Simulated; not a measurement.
# SrO (Fm-3m): Ge_Sr, q = −1

How does the lattice of SrO (Fm-3m) respond to Ge_Sr at charge −1, and which states lie at the filling edge? The model is a cell of 54 host atoms with 1 Sr taken out and 1 Ge put in.

Main program and level: unnamed code; plane-wave PAW DFT, r2SCAN; relaxation and single points of a defect supercell at fixed charge in a uniform background.

### Step 1. The structure

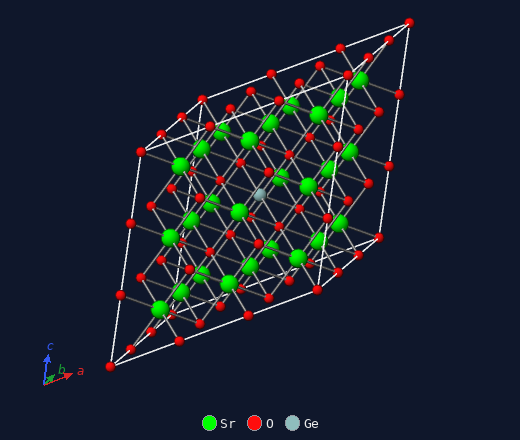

The starting structure, seen slightly off an axis (strontium green, oxygen red, germanium teal). Bonds to atoms that aren't drawn are left out. Some periodic images of atoms are drawn too.

The cell holds 54 atoms: 26 Sr, 27 O and 1 Ge. Cell: a = 10.947 Å, b = 10.947 Å, c = 10.947 Å, α = 60.0°, β = 60.0°, γ = 60.0°. It derives from SrO (space group Fm-3m). Nearest the centre at fractional (0.500, 0.500, 0.500): Ge27 at 0.00 Å, O30 at 2.58 Å, O34 at 2.58 Å, O46 at 2.58 Å, O36 at 2.58 Å, O52 at 2.58 Å, O48 at 2.58 Å, Sr45 at 3.65 Å. The cell carries charge −1.

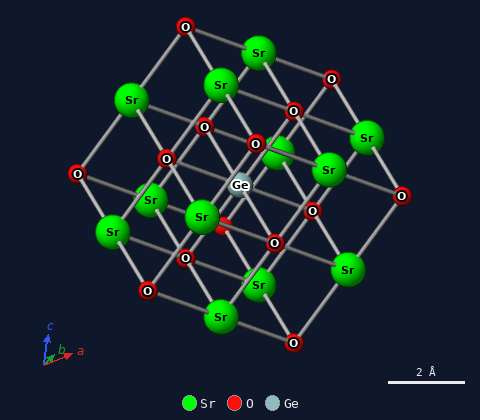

The atoms within 5 Å of the centre.

Screening for the image-charge correction: ε∞ = 3.86, ε0 = 21.43, computed on the host (DFPT, PBEsol, on the r2SCAN cell), and a cell off the functional's own equilibrium shifts the ionic part.

The cell's shortest repeat is 10.9 Å.

The total moment is held at 1 μB.

### Step 2. Relaxing the atoms, r2SCAN

Each atom starts 0.05 Å or so off its site in a random direction: a symmetric start keeps its symmetry, and would miss off-centre moves and Jahn–Teller distortions. Forces are taken at one point at (¼, ¼, ¼). The cell holds 1 electron more than the neutral one, with a uniform background that keeps it neutral on the whole. The electron count is odd, so at least one spin is unpaired; this run locks the moment at 1 μB.

Input file qm1_M1.relax/input.yaml:

```yaml
crystal:
  lattice:
    - [0.0, 7.74040792, 7.74040792]
    - [7.74040792, 0.0, 7.74040792]
    - [7.74040792, 7.74040792, 0.0]
  atoms:
    - { symbol: Sr, position: [0.16666667, 0.16666667, 0.16666667] }
    - { symbol: O, position: [0.0, 0.0, 0.0] }
    - { symbol: Sr, position: [0.16666667, 0.16666667, 0.5] }
    - { symbol: O, position: [0.0, 0.0, 0.33333333] }
    - { symbol: Sr, position: [0.16666667, 0.16666667, 0.83333333] }
    - { symbol: O, position: [0.0, 0.0, 0.66666667] }
    - { symbol: Sr, position: [0.16666667, 0.5, 0.16666667] }
    - { symbol: O, position: [0.0, 0.33333333, 0.0] }
    - { symbol: Sr, position: [0.16666667, 0.5, 0.5] }
    - { symbol: O, position: [0.0, 0.33333333, 0.33333333] }
    - { symbol: Sr, position: [0.16666667, 0.5, 0.83333333] }
    - { symbol: O, position: [0.0, 0.33333333, 0.66666667] }
    - { symbol: Sr, position: [0.16666667, 0.83333333, 0.16666667] }
    - { symbol: O, position: [0.0, 0.66666667, 0.0] }
    - { symbol: Sr, position: [0.16666667, 0.83333333, 0.5] }
    - { symbol: O, position: [0.0, 0.66666667, 0.33333333] }
    - { symbol: Sr, position: [0.16666667, 0.83333333, 0.83333333] }
    - { symbol: O, position: [0.0, 0.66666667, 0.66666667] }
    - { symbol: Sr, position: [0.5, 0.16666667, 0.16666667] }
    - { symbol: O, position: [0.33333333, 0.0, 0.0] }
    - { symbol: Sr, position: [0.5, 0.16666667, 0.5] }
    - { symbol: O, position: [0.33333333, 0.0, 0.33333333] }
    - { symbol: Sr, position: [0.5, 0.16666667, 0.83333333] }
    - { symbol: O, position: [0.33333333, 0.0, 0.66666667] }
    - { symbol: Sr, position: [0.5, 0.5, 0.16666667] }
    - { symbol: O, position: [0.33333333, 0.33333333, 0.0] }
    - { symbol: Ge, position: [0.5, 0.5, 0.5] }
    - { symbol: O, position: [0.33333333, 0.33333333, 0.33333333] }
    - { symbol: Sr, position: [0.5, 0.5, 0.83333333] }
    - { symbol: O, position: [0.33333333, 0.33333333, 0.66666667] }
    - { symbol: Sr, position: [0.5, 0.83333333, 0.16666667] }
    - { symbol: O, position: [0.33333333, 0.66666667, 0.0] }
    - { symbol: Sr, position: [0.5, 0.83333333, 0.5] }
    - { symbol: O, position: [0.33333333, 0.66666667, 0.33333333] }
    - { symbol: Sr, position: [0.5, 0.83333333, 0.83333333] }
    - { symbol: O, position: [0.33333333, 0.66666667, 0.66666667] }
    - { symbol: Sr, position: [0.83333333, 0.16666667, 0.16666667] }
    - { symbol: O, position: [0.66666667, 0.0, 0.0] }
    - { symbol: Sr, position: [0.83333333, 0.16666667, 0.5] }
    - { symbol: O, position: [0.66666667, 0.0, 0.33333333] }
    - { symbol: Sr, position: [0.83333333, 0.16666667, 0.83333333] }
    - { symbol: O, position: [0.66666667, 0.0, 0.66666667] }
    - { symbol: Sr, position: [0.83333333, 0.5, 0.16666667] }
    - { symbol: O, position: [0.66666667, 0.33333333, 0.0] }
    - { symbol: Sr, position: [0.83333333, 0.5, 0.5] }
    - { symbol: O, position: [0.66666667, 0.33333333, 0.33333333] }
    - { symbol: Sr, position: [0.83333333, 0.5, 0.83333333] }
    - { symbol: O, position: [0.66666667, 0.33333333, 0.66666667] }
    - { symbol: Sr, position: [0.83333333, 0.83333333, 0.16666667] }
    - { symbol: O, position: [0.66666667, 0.66666667, 0.0] }
    - { symbol: Sr, position: [0.83333333, 0.83333333, 0.5] }
    - { symbol: O, position: [0.66666667, 0.66666667, 0.33333333] }
    - { symbol: Sr, position: [0.83333333, 0.83333333, 0.83333333] }
    - { symbol: O, position: [0.66666667, 0.66666667, 0.66666667] }
  host:
    repeats: [3, 3, 3]
    atoms:
      - { symbol: Sr, position: [0.5, 0.5, 0.5] }
      - { symbol: O, position: [0.0, 0.0, 0.0] }
total_charge: -1
basis:
  ecutwfc: 500
  xc_grid: 2
hamiltonian:
  xc: r2scan
  pseudopotentials: { kind: paw, paw: { folder: soft_1 } }
kpoints:
  mp_grid: { grid: [1, 1, 1], shift: [0.25, 0.25, 0.25] }
magnetization:
  spin_polarized: true
  initial_magnetization: 1
  spin_locking: { lock_magnetization: hard }
scf:
  occupations: { method: fixed }
  max_iter: 80
output:
  forces: true
  charged_corrections:
    epsilon: 3.86
    static_epsilon: 21.43
    defect_position: [0.5, 0.5, 0.5]
relax:
  f_tol: 0.02
  max_steps: 80
  random_displacement: { amplitude: 0.05, seed: 7073 }
checkpoint:
  write: "../qm1_M1.relax.run"
  compress: false
  write_wavefunctions: true
  write_every: 100000
```

Started as:

```
> dft run input.yaml --threads 8 --pin off --max-ram 15073MiB --backend cpu --events-out ev --progress --plain --runs-dir out
```

Numbers of over 12 decimals in the logs are rounded to 6 here.

The log of the run:

```text
[... repeated set-up lines and file paths are left out, and long positions are rounded to six places ...]
Warning: This run holds its total moment fixed (magnetization.spin_locking.lock_magnetization: hard) and mixes its density by anderson or broyden (scf.mixing.algorithm, typed or taken by auto). [...]
Engine: dft, aarch64-unknown-linux-gnu
Pseudopotentials: kind: paw
Pseudopotential: Sr, paw, valence charge 10, recommended cutoff 500 eV (meta_gga), soft_1/Sr.paw
Pseudopotential: O, paw, valence charge 6, recommended cutoff 500 eV (meta_gga), soft_1/O.paw
Pseudopotential: Ge, paw, valence charge 14, recommended cutoff 500 eV (meta_gga), soft_1/Ge.paw
Functional definition: r2SCAN
  parameter k0 = 0.174
  parameter k1 = 0.065
  parameter a1 = 4.9479
  exchange = r2scan_x(k0 = k0, k1 = k1, a1 = a1)
  correlation = r2scan_c
Crystal: 54 atoms, lattice volume = 927.516 Å³
Basis set: ecut = 500 eV, 23505 PW (Γ), exchange–correlation on 160×160×160 points (8 copies of the dense FFT grid, shifted against one another)
Bands: 273, of which v1, the nominal top of the filled ones, is band 219 counted from 1 (218 counted from 0)
Symmetry: 1 space group operations
k-points: 1
Non-local potential: Sr, projectors of the file, l = 0: 3, l = 1: 2, l = 2: 2
Non-local potential: O, projectors of the file, l = 0: 2, l = 1: 2, l = 2: 1
Non-local potential: Ge, projectors of the file, l = 0: 2, l = 1: 2, l = 2: 3, l = 3: 1
PAW form: soft (Blöchl's): semilocal exchange-correlation on the pseudo side does not see the compensation charge
PAW frozen core: Sr, regenerated for the run's functional (the file was generated under x = pbe(κ = 0.804, μ = 0.219515), c = pbe(β = 0.066725))
PAW frozen core: O, regenerated for the run's functional (the file was generated under x = pbe(κ = 0.804, μ = 0.219515), c = pbe(β = 0.066725))
PAW frozen core: Ge, regenerated for the run's functional (the file was generated under x = pbe(κ = 0.804, μ = 0.219515), c = pbe(β = 0.066725))
PAW one-centre angular grid: Sr, 302 points (default); XC on 160 Gauss nodes
PAW one-centre angular grid: O, 302 points (default); XC on 160 Gauss nodes
PAW one-centre angular grid: Ge, 590 points (default); XC on 160 Gauss nodes
Initial density: superposition of atomic densities (chi_scale 0.1, normalization cell, long waves kept (reshape's long-wave potential 0.30 eV rms))
Starting moments: Σ|m| = 1 μB on 54 of 54 sites
Initial wavefunctions: pseudopotential atomic-orbital guess
Functional: x = r2scan, c = r2scan; τ floored in thin density (d = 2e-4 eV/Å³)
SCF iter   1: F=—  HF=-112168.663984 eV  |F-HF|=—  |Δ(HF+E_count)|=         —  Δρ=4.00e-2 (↑4.00e-2 ↓3.93e-2)  dr2=6.66e1  dr2_τ=5.19e-1  dr2_m=9.50e-3  M=1.000 μB ∫|m|=1.015 μB  β_m=1.20  ethr=3.10e-3  ⟨swp⟩=12.0  Hψ=3142  notcnv=2  defer=108
preconditioner: auto → Resta (q_TF=auto, 2.407 Å⁻¹)  ε∞=3.2  [insulator: Δε(μ)=0.000 eV  Ē_g=16.119 eV  n_scr=228 (ndim 8)  ℏωp=23.9 eV  f_vac=0.000  ε∞_Penn≈3.2]
spin=Collinear: Resta preconditioning applied to the charge; magnetization (m = ρ↑ − ρ↓) channel mixes plain (no charge-response kernel on spin).
SCF iter   2: F=—  HF=-112161.761053 eV  |F-HF|=—  |Δ(HF+E_count)|=    6.90e0  Δρ=1.62e-2 (↑1.62e-2 ↓1.61e-2)  dr2=1.52e1  dr2_τ=2.09e-1  dr2_m=1.06e-3  M=1.000 μB ∫|m|=1.095 μB  β_m=1.20  ethr=3.10e-3  ⟨swp⟩=4.5  Hψ=1177  notcnv=0  defer=104  κ⁻¹=1.0e0(r=1)
SCF iter   3: F=—  HF=-112160.815525 eV  |F-HF|=—  |Δ(HF+E_count)|=   9.46e-1  Δρ=1.01e-2 (↑1.01e-2 ↓1.01e-2)  dr2=6.19e0  dr2_τ=3.92e-2  dr2_m=1.83e-4  M=1.000 μB ∫|m|=1.136 μB  β_m=1.20  ethr=3.10e-3  ⟨swp⟩=3.0  Hψ=603  notcnv=0  defer=104  κ⁻¹=5.0e-2(r=2)
SCF iter   4: F=—  HF=-112161.323313 eV  |F-HF|=—  |Δ(HF+E_count)|=   5.08e-1  Δρ=4.01e-3 (↑3.98e-3 ↓4.01e-3)  dr2=6.78e-1  dr2_τ=6.13e-3  dr2_m=1.22e-3  M=1.000 μB ∫|m|=1.164 μB  β_m=1.20  ethr=1.42e-3  ⟨swp⟩=6.0  Hψ=834  notcnv=0  defer=104  κ⁻¹=9.2e-3(r=3)
SCF iter   5: F=—  HF=-112161.471380 eV  |F-HF|=—  |Δ(HF+E_count)|=   1.48e-1  Δρ=4.10e-3 (↑4.10e-3 ↓2.47e-3)  dr2=8.37e-1  dr2_τ=4.01e-3  dr2_m=2.19e-2  M=1.000 μB ∫|m|=1.144 μB  β_m=1.20  ethr=1.55e-4  ⟨swp⟩=6.0  Hψ=774  notcnv=0  defer=105  κ⁻¹=4.1e-3(r=4)
SCF iter   6: F=—  HF=-112161.471711 eV  |F-HF|=—  |Δ(HF+E_count)|=   3.31e-4  Δρ=3.97e-3 (↑3.97e-3 ↓2.45e-3)  dr2=7.99e-1  dr2_τ=3.74e-3  dr2_m=1.84e-2  M=1.000 μB ∫|m|=1.136 μB  β_m=1.20  ethr=1.55e-4  ⟨swp⟩=2.0  Hψ=456  notcnv=0  defer=104  κ⁻¹=1.5e-5(r=5)
SCF iter   7: F=—  HF=-112161.416343 eV  |F-HF|=—  |Δ(HF+E_count)|=   5.54e-2  Δρ=2.51e-3 (↑2.51e-3 ↓1.99e-3)  dr2=1.55e-1  dr2_τ=3.38e-3  dr2_m=1.08e-2  M=1.000 μB ∫|m|=1.131 μB  β_m=1.20  ethr=1.55e-4  ⟨swp⟩=5.5  Hψ=1183  notcnv=0  defer=104  κ⁻¹=1.0e-5(r=6)
SCF iter   8: F=—  HF=-112161.486027 eV  |F-HF|=—  |Δ(HF+E_count)|=   6.97e-2  Δρ=2.69e-3 (↑2.69e-3 ↓9.11e-4)  dr2=2.75e-1  dr2_τ=1.17e-3  dr2_m=1.40e-2  M=1.000 μB ∫|m|=1.146 μB  β_m=1.20  ethr=3.55e-5  ⟨swp⟩=5.5  Hψ=1209  notcnv=0  defer=104  κ⁻¹=9.9e-6(r=7)
SCF iter   9: F=—  HF=-112161.481493 eV  |F-HF|=—  |Δ(HF+E_count)|=   4.53e-3  Δρ=1.53e-3 (↑1.53e-3 ↓5.33e-4)  dr2=9.22e-2  dr2_τ=3.94e-4  dr2_m=4.43e-3  M=1.000 μB ∫|m|=1.128 μB  β_m=1.20  ethr=3.55e-5  ⟨swp⟩=4.0  Hψ=737  notcnv=0  defer=105  κ⁻¹=9.7e-6(r=8)
SCF iter  10: F=—  HF=-112161.480164 eV  |F-HF|=—  |Δ(HF+E_count)|=   1.33e-3  Δρ=2.76e-4 (↑2.76e-4 ↓2.60e-4)  dr2=2.01e-3  dr2_τ=4.69e-5  dr2_m=9.65e-5  M=1.000 μB ∫|m|=1.126 μB  β_m=1.20  ethr=2.11e-5  ⟨swp⟩=4.5  Hψ=819  notcnv=0  defer=107  κ⁻¹=4.8e-5(r=8)
SCF iter  11: F=—  HF=-112161.483565 eV  |F-HF|=—  |Δ(HF+E_count)|=   3.40e-3  Δρ=1.79e-4 (↑1.79e-4 ↓1.22e-4)  dr2=1.04e-3  dr2_τ=7.82e-6  dr2_m=4.06e-5  M=1.000 μB ∫|m|=1.125 μB  β_m=1.20  ethr=4.61e-7  ⟨swp⟩=4.5  Hψ=953  notcnv=0  defer=105  κ⁻¹=4.4e-5(r=8)
SCF iter  12: F=—  HF=-112161.483710 eV  |F-HF|=—  |Δ(HF+E_count)|=   1.45e-4  Δρ=1.58e-4 (↑1.58e-4 ↓8.85e-5)  dr2=9.48e-4  dr2_τ=4.55e-6  dr2_m=3.06e-5  M=1.000 μB ∫|m|=1.125 μB  β_m=1.20  ethr=2.38e-7  ⟨swp⟩=2.0  Hψ=619  notcnv=0  defer=105  κ⁻¹=3.2e-5(r=8)
SCF iter  13: F=—  HF=-112161.483744 eV  |F-HF|=—  |Δ(HF+E_count)|=   3.42e-5  Δρ=6.37e-5 (↑6.37e-5 ↓4.48e-5)  dr2=1.56e-4  dr2_τ=1.26e-6  dr2_m=5.35e-6  M=1.000 μB ∫|m|=1.125 μB  β_m=1.20  ethr=2.17e-7  ⟨swp⟩=2.5  Hψ=727  notcnv=0  defer=105  κ⁻¹=1.9e-5(r=8)
SCF iter  14: F=—  HF=-112161.483755 eV  |F-HF|=—  |Δ(HF+E_count)|=   1.10e-5  Δρ=3.40e-5 (↑3.40e-5 ↓2.68e-5)  dr2=5.02e-5  dr2_τ=3.52e-7  dr2_m=1.71e-6  M=1.000 μB ∫|m|=1.125 μB  β_m=1.20  ethr=3.58e-8  ⟨swp⟩=3.0  Hψ=621  notcnv=0  defer=105  κ⁻¹=1.1e-5(r=8)
[...]
relax step  11: F+E_penalty+E_count = -112163.08667029 eV  Δ(F+E_penalty+E_count) = -5.715e-2 eV  max|allowed force component| = 1.338e-1 eV/Å  Δτ_max = 0.0974 Å  (13 SCF iters, accepted)
relax step  12: F+E_penalty+E_count = -112163.10372263 eV  Δ(F+E_penalty+E_count) = -1.705e-2 eV  max|allowed force component| = 1.476e-1 eV/Å  Δτ_max = 0.1000 Å  (9 SCF iters, dr2 threshold 4.62e-6 eV, accepted)
relax step  13: F+E_penalty+E_count = -112163.10730185 eV  Δ(F+E_penalty+E_count) = -3.579e-3 eV  max|allowed force component| = 7.993e-2 eV/Å  Δτ_max = 0.0464 Å  (7 SCF iters, dr2 threshold 5.62e-6 eV, accepted)
relax step  14: F+E_penalty+E_count = -112163.11031789 eV  Δ(F+E_penalty+E_count) = -3.016e-3 eV  max|allowed force component| = 1.110e-2 eV/Å  Δτ_max = 0.0153 Å  (8 SCF iters, dr2 threshold 1.87e-6 eV, accepted)
iter 1 solved again at ethr=2.30e-11 eV; its pass at ethr=3.10e-3 eV (dr2=1.00e-7 eV) is discarded
SCF iter   1: F=—  HF=-112163.110318 eV  |F-HF|=—  |Δ(HF+E_count)|=         —  Δρ=2.31e-6 (↑2.31e-6 ↓2.29e-6)  dr2=1.00e-7  dr2_τ=2.42e-9  dr2_m=5.26e-10  M=1.000 μB ∫|m|=1.144 μB  β_m=1.20  ethr=2.30e-11  ⟨swp⟩=1.0  Hψ=1332  notcnv=0  defer=104
SCF iter   2: F=-112163.110318 eV  HF=-112163.110318 eV  |F-HF|=2.65e-8  |Δ(HF+E_count)|=   2.48e-8  Δρ=1.67e-6 (↑1.66e-6 ↓1.67e-6)  dr2=5.43e-8  dr2_τ=1.33e-9  dr2_m=4.60e-11  M=1.000 μB ∫|m|=1.144 μB  ethr=2.29e-11  ⟨swp⟩=2.0  Hψ=1363  notcnv=0
SCF 15 converged in 2 iterations: F = -112163.110318 eV  dr2 = 5.43e-8
relax step  15: F+E_penalty+E_count = -112163.11031790 eV  Δ(F+E_penalty+E_count) = -1.235e-8 eV  max|allowed force component| = 1.109e-2 eV/Å  Δτ_max = 0.0000 Å  (2 SCF iters, accepted)
NSCF: frozen V_eff on 1 k-points
the band table was solved once a step of the walk had ended and its energy, with any forces and stress, was formed, with the checks that follow a solve (2874 applications of the Hamiltonian). They found nothing against the state; [...]
iter 1 solved again at ethr=1.24e-11 eV; its pass at ethr=3.10e-3 eV (dr2=5.42e-8 eV) is discarded
SCF iter   1: F=—  HF=-112163.110318 eV  |F-HF|=—  |Δ(HF+E_count)|=         —  Δρ=1.66e-6 (↑1.65e-6 ↓1.66e-6)  dr2=5.41e-8  dr2_τ=1.33e-9  dr2_m=4.59e-11  M=1.000 μB ∫|m|=1.144 μB  β_m=1.20  ethr=1.24e-11  ⟨swp⟩=1.0  Hψ=1516  notcnv=0
SCF iter   2: F=-112163.110318 eV  HF=-112163.110318 eV  |F-HF|=1.76e-8  |Δ(HF+E_count)|=   1.48e-8  Δρ=1.21e-6 (↑1.21e-6 ↓1.21e-6)  dr2=3.00e-8  dr2_τ=7.18e-10  dr2_m=4.10e-12  M=1.000 μB ∫|m|=1.144 μB  ethr=1.24e-11  ⟨swp⟩=3.0  Hψ=1156  notcnv=0
SCF 16 converged in 2 iterations: F = -112163.110318 eV  dr2 = 3.00e-8
NSCF: frozen V_eff on 1 k-points
the band table was solved once a step of the walk had ended and its energy, with any forces and stress, was formed, with the checks that follow a solve (1944 applications of the Hamiltonian). They found nothing against the state; [...]
SCF converged after 2 iterations
Stability not checked: this state was not tested for a lower state beside it, because the mixer in use, unlike msr1, does not test its closes by its own steps (another_mixer; see scf.mixing.algorithm and scf.lower_state_search)
Magnetization: 1.0000 μB (219.0000 up, 218.0000 down)
Absolute magnetization: 1.1501 μB (∫|ρ↑−ρ↓|, with the PAW one-centre terms)
Spin contamination: 0.0082 ħ² per cell (⟨S²⟩ above its minimum at these occupations)
Per-site moments (μB) at R_I (Å): [(0.000248558, 1.062039), (0.00075357, 1.025070), (0.000268411, 1.061244), [... 51 left out ...]
Free energy (F): -112163.110318 eV
Harris-Foulkes:  -112163.110318 eV  (|F-HF|=1.76e-8)
Internal energy: -112163.110318 eV  (E = F + TS)
E sigma→0 (E₀):  -112163.110318 eV
Fermi energy:    10.351405 (↑ 10.351405, ↓ 8.244104) eV
--- Per-component energies (eV) ---
  E_band       = -2030.914842
  E_kinetic    = 10824.479685
  E_local      = -25887.522229  (includes V_loc(G=0)·N_el)
  E_nonlocal   = 7659.986327
  E_hartree    = 7467.051334
  E_xc         = -6337.444656
  E_vxc        = -7356.851985  (∫ρ·V_xc dr)
  E_paw        = -76969.786852  (= ΣΔE_a)
  E_vpaw       = -2627.474752  (= ΣTr[D̂ρ^β])
  E_aug_tail   = 0.007260  (compensation charges beyond the density's cutoff)
  E_vtau       = 422.357564  (kinetic-family band-sum trace: ∫τ·v_τ [+ j·A + Jᵃ·Aᵃ] dr)
  E_ewald      = -28914.136076
  E_core_change = -5.745112  (= ΣΔE_core)
  E_smearing   = -0.000000  (= −TS)
  E_closure    = 0.000000  (closes the sum)
  E_deformation_potential = -18.344505  (in the stress; not in F)
  Σ components = -112163.110318   (vs F -112163.110318, Δ=0.00e0)
--- Forces (eV/Å), atoms counted from 1 ---
  atom   1  Sr     0.00014459     0.00194345    -0.00441468
  atom   2  O     -0.00018762     0.00001658     0.00312747
  [... 6 atoms left out ...]
  atom   9  Sr    -0.00308529    -0.00038539     0.00256179
  [... 1 atom left out ...]
  atom  11  Sr    -0.00147071    -0.00220019     0.00199804
  [... 3 atoms left out ...]
  atom  15  Sr     0.00274640    -0.00519163     0.00102165
  [... 11 atoms left out ...]
  atom  27  Ge     0.00929707    -0.00608353     0.00868520
  [... 2 atoms left out ...]
  atom  30  O      0.00156754     0.00116189    -0.00725754
  [... 3 atoms left out ...]
  atom  34  O     -0.00068930    -0.00508545     0.00431272
  [... 1 atom left out ...]
  atom  36  O     -0.00280338     0.00356796    -0.00579862
  [... 9 atoms left out ...]
  atom  46  O     -0.00329722     0.00645754    -0.00164598
  [... 1 atom left out ...]
  atom  48  O      0.00389664     0.01113772     0.00225022
  [... 3 atoms left out ...]
  atom  52  O     -0.00435562     0.00132019    -0.00545634
  [... 2 atoms left out ...]
  max |Σ_I F_I| component: 4.17e-3 eV/Å
--- Charged-cell corrections in eV (Makov–Payne, q = -1.000 e, ε = 21.430) ---
  F (periodic)     = -112163.110318  (uncorrected; the corrections below are reported, never added to it)
  E_corr1          = +0.099502  (monopole, q²α_M/2εL)
  F Makov-Payne    = -112163.010816  (F + E_corr1; no measured alignment; for a localised charge, not one spread in a band: unchecked)
  no potential alignment in this run, which stands beside a crystal: run the host's input off dft write-host-input, and read the two finished runs by dft place-levels (neither reads a slab, a wire or a sheet, whose cell leaves a vacuum)
--- Band table (eV) ---
  k-point 0 ↑: bands = ["-26.0917", "-26.0640", "-26.0364", "-26.0037", [... 265 left out ...] "15.4740", "15.4856", "15.5320", "15.7550"]
  k-point 0 ↓: bands = ["-26.0911", "-26.0636", "-26.0344", "-26.0014", [... 265 left out ...] "15.4899", "15.4966", "15.5646", "15.7624"]
--- Relaxed structure (15 steps of the walk, 13 accepted, 0 SCFs on fresh bases) ---
  F+E_penalty+E_count = -112163.11031790 eV   max|allowed force component| = 1.109e-2 eV/Å
  atoms:
    - { symbol: Sr, position: [0.166583, 0.165777, 0.166476] }
    - { symbol: O, position: [8.530326270570453e-5, 0.010201, -3.7867246533811183e-6] }
    [... 6 atoms left out ...]
    - { symbol: Sr, position: [0.171105, 0.505875, 0.490785] }
    [... 1 atom left out ...]
    - { symbol: Sr, position: [0.171183, 0.504659, 0.828703] }
    [... 3 atoms left out ...]
    - { symbol: Sr, position: [0.172162, 0.828007, 0.498539] }
    [... 11 atoms left out ...]
    - { symbol: Ge, position: [0.498380, 0.439216, 0.498073] }
    [... 2 atoms left out ...]
    - { symbol: O, position: [0.350185, 0.326716, 0.651326] }
    [... 3 atoms left out ...]
    - { symbol: O, position: [0.309959, 0.700070, 0.309998] }
    [... 1 atom left out ...]
    - { symbol: O, position: [0.317531, 0.679542, 0.682062] }
    [... 9 atoms left out ...]
    - { symbol: O, position: [0.651473, 0.326761, 0.349830] }
    [... 1 atom left out ...]
    - { symbol: O, position: [0.689693, 0.317786, 0.689644] }
    [... 3 atoms left out ...]
    - { symbol: O, position: [0.682187, 0.679511, 0.317422] }
    [... 2 atoms left out ...]
```

The job ended after 5.4 min (8 threads of Arm Neoverse V2, shared host; peak memory 4 GiB; 42 min of CPU time).

(Part 1 of 2 ends here.)

[Logs are printed without paths, hosts, clocks, repeated set-up lines and the standing remarks that a program may print on its own settings, such as how far it seeks lower states.]

[Hosts, paths, dates, database ids (printed as entryN), source tags and the programs' standing remarks are cut or masked in the printed files.]

[A defect's name tells the site on which it was built; relaxed atoms can leave that site.]

[For some hosts the program warned that the k-mesh of the response run may be too coarse for force constants and the static dielectric constant; such warnings are not shown here.]
